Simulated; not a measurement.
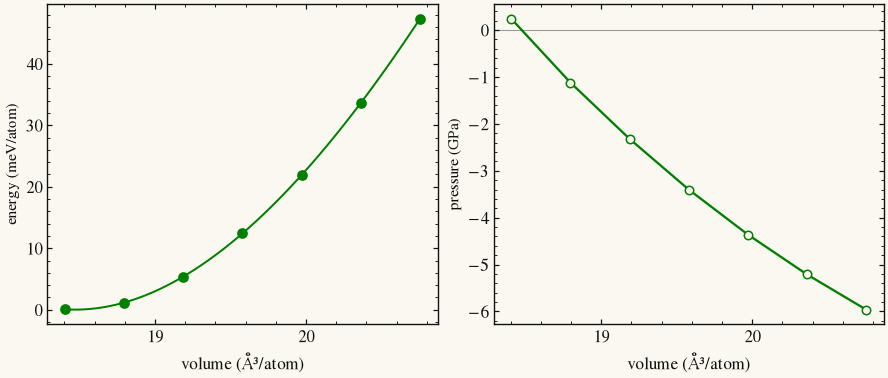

The picture above shows the energy and pressure against volume for GaGe₃, space group Pm-3m (No. 221).

Structure:
```
Ge Ga
1.0
     4.27847    0.00000    0.00000
     0.00000    4.27847    0.00000
     0.00000    0.00000    4.27847
Ge Ga
3 1
Direct
  0.50000 0.50000 0.00000
  0.50000 0.00000 0.50000
  0.00000 0.50000 0.50000
  0.00000 0.00000 0.00000
```

Computed with an electronic-structure code: all-electron LAPW DFT, no spin polarisation; energies at scaled volumes of the given cell, shape and fractions fixed, counted from the fit's minimum, third-order Birch-Murnaghan fit. Level: PBEsol.

k mesh 6×6×6; occupations Fermi–Dirac; smearing width 0.05 eV; potentials all electron LAPW, scalar relativistic; program settings basis error eV/atom 0.001.

### How stiff is the solid, and where is its volume at rest?

A third-order Birch–Murnaghan fit gives V0 = 18.47 Å³/atom, B0 = 66.4 GPa and B′ = 4.5.

### How does the pressure vary with volume?

It falls from 0.24 GPa at volume 18.40 Å³/atom to −5.96 GPa at 20.75 Å³/atom, and changes sign near 18.47 Å³/atom.

Limits of the calculation: the fit and the printed pressures don't fully agree, or the minimum lies near the end of the range.

Timing: the PBEsol equation of state behind this (4 atoms in its input) needed 20 s on 2 threads of AMD EPYC 9R45 (Zen 5). The host was shared with other jobs. The program was a development build.
